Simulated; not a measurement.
# BaFeO₃: spin-wave dispersion

BaFeO₃ (space group Pm3̄m, No. 221), a = 4.020 Å. Magnons computed with PBEsol with a Hubbard term (U − J = 4.5 eV on Fe, a chosen value on which the result depends), from exchange couplings between the atomic moments.

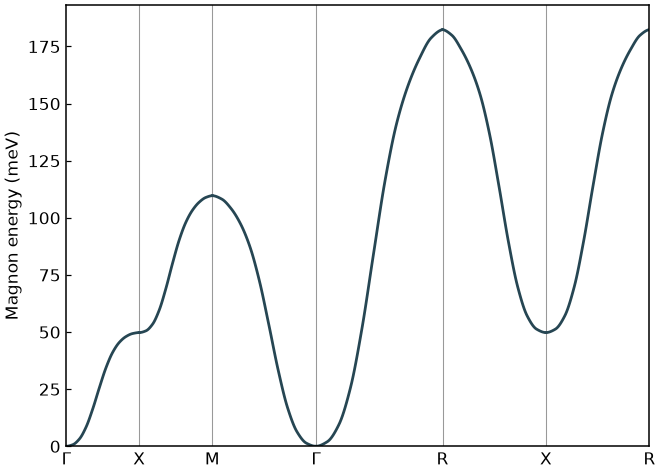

The order computed is ferromagnetic, with moments of 3.62 μB on Fe. It is the lowest of the few orders that were tried for this material, which needn't be the order found in nature. The one branch reaches up to 182.4 meV, at R. From Γ towards X the energy starts as the square of the wavevector, as it should in a ferromagnet. The calculation is adiabatic: no gap from magnetic anisotropy, and no damping, which in a metal can wash out the upper branches.

The run (SCF, exchange couplings and bands, from a saved state, PBEsol+U, spin-polarised, BaFeO3, 5 atoms, k-mesh 8×8×8, cutoff 420 eV) took 56 s on 4 threads of Arm Neoverse V2, shared host. The earlier runs whose files it reads are not counted.
